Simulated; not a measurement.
# Sr vacancy in SrO: how the atoms around it move

A Sr vacancy in SrO, a crystal with space group Fm3̄m: charge state −1, in a supercell of 53 atoms whose total spin moment was set to 1 μB. The atoms were relaxed with r²SCAN.

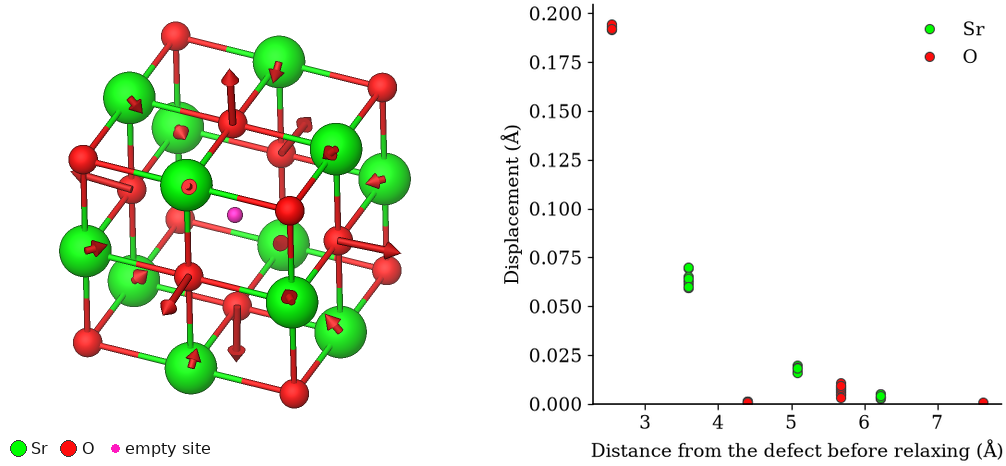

Left: the surroundings of the defect before relaxing, with arrows 8 times as long as the displacements. Right: how far each atom moves.

The nearest neighbours of the empty site are six O. Their distance from it grows from 2.54 to 2.73 Å on average. The largest displacement is 0.19 Å; beyond 5.4 Å, half the shortest distance between a defect and its periodic image, no atom moves by more than 0.02 Å.

Measured cost: 3.2 min on 8 threads of Arm Neoverse V2, shared host (relaxation of atoms, r2SCAN, spin-polarised, Sr26O27, 53 atoms, charge -1, k-mesh 1×1×1, cutoff 500 eV).
